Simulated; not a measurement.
# AlN (P6_3mc): mode 7 A1 against volume, fitted and tested on a withheld row

The database entry behind the starting cell differs from later determinations by our own check (inner coordinate u about 0.002 short), so it need not match the best structure at ambient conditions.

System: AlN (P6_3mc), 2 N and 2 Al in the cell. From the study “AlN (P6_3mc): zone-centre modes under pressure”.

Method: DFT LDA, scalar-relativistic, plane waves, PAW; PAW set soft_1. Settings shared by all rows: cutoff 420 eV, 9×9×6 k-mesh. These are harmonic frequencies at zero temperature: anharmonic shifts, linewidths and thermal expansion are left out. The PAW files were made for PBE; the program adapts parts of them to the functional of the run, but their partial waves stay those of PBE, an approximation that was not tested in this session. Only the zone centre was solved, so an instability at another wavevector cannot show here.

Without the LO-TO term; each mode is tracked from rest by its pattern, and modes that stay within 0.3 cm⁻¹ of each other stand once; shape and atoms are relaxed in each cell where symmetry leaves them free.

The table, with one value held back:

```
volume (Å³/atom)  mode 7 A1 (cm⁻¹)
          9.1886                 ?
          9.3928             690.6
           9.597             673.0
          9.8012             655.4
          10.005             638.0
          10.107             629.4
           10.21             620.9
          10.414             604.2
          10.618             587.7
          10.822             571.7
```

Q: Choose a law, fit it, and give the withheld mode 7 A1 (volume = 9.1886 Å³/atom).

**Law.** A mode obeys ln ω = const − γ ln V where its Grüneisen parameter γ is constant; over this range γ drifts, so a cubic in u = ln(V/10.107) is fitted. In symbols, ln ω = c0 + c1 u + c2 u² + c3 u³, with mode 7 A1 in cm⁻¹.

**Fit.** Least squares on 9 rows gives c0 = 6.44487, c1 = -1.3433, c2 = -1.0042 and c3 = 0.7386.

```
volume (Å³/atom)    ln ω  computed     fit  computed − fit
          9.3928  6.5376     690.6  690.65           -0.05
           9.597  6.5117     673.0  672.92            0.08
          9.8012  6.4852     655.4  655.35            0.05
          10.005  6.4583     638.0  638.03           -0.03
          10.107  6.4448     629.4  629.46           -0.06
           10.21  6.4312     620.9  620.89            0.01
          10.414  6.4039     604.2  604.13            0.07
          10.618  6.3762     587.7  587.73           -0.03
          10.822  6.3486     571.7  571.69            0.01
```

At u = 0 the slope gives γ = −c1 = 1.34, and γ changes by −2 c2 = 2.01 per unit of ln V.

**Prediction.** At volume = 9.1886 Å³/atom, the fit gives ln ω = 6.5631, so the law predicts 708.46 cm⁻¹. The computed value is 707.9 cm⁻¹, 0.56 below the prediction (0.1 % of it). The row lies beyond the fitted rows, so this is an extrapolation.

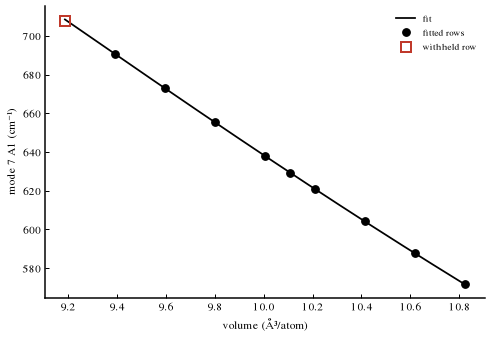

The rows, the fitted law and the withheld row.

Measured cost of this study's runs, whether or not they are used above (LDA, AlN, 4 atoms, k-mesh 9×9×6, cutoff 420 eV), all on 8 threads of AMD EPYC 7B13 (Zen 3), shared host:

| run | runs | wall time |
| --- | --- | --- |
| cell relaxation | 11 | 0.87 to 3.6 s each |
| DFPT phonons and Raman tensors | 1 | 52 s |
| DFPT phonons | 9 | 9.9 to 11 s each |

[Logs are printed without paths, hosts, clocks, repeated set-up lines and the standing remarks that a program may print on its own settings, such as how far it seeks lower states.]

[Hosts, paths, dates, database ids (printed as entryN), source tags and the programs' standing remarks are cut or masked in the printed files.]
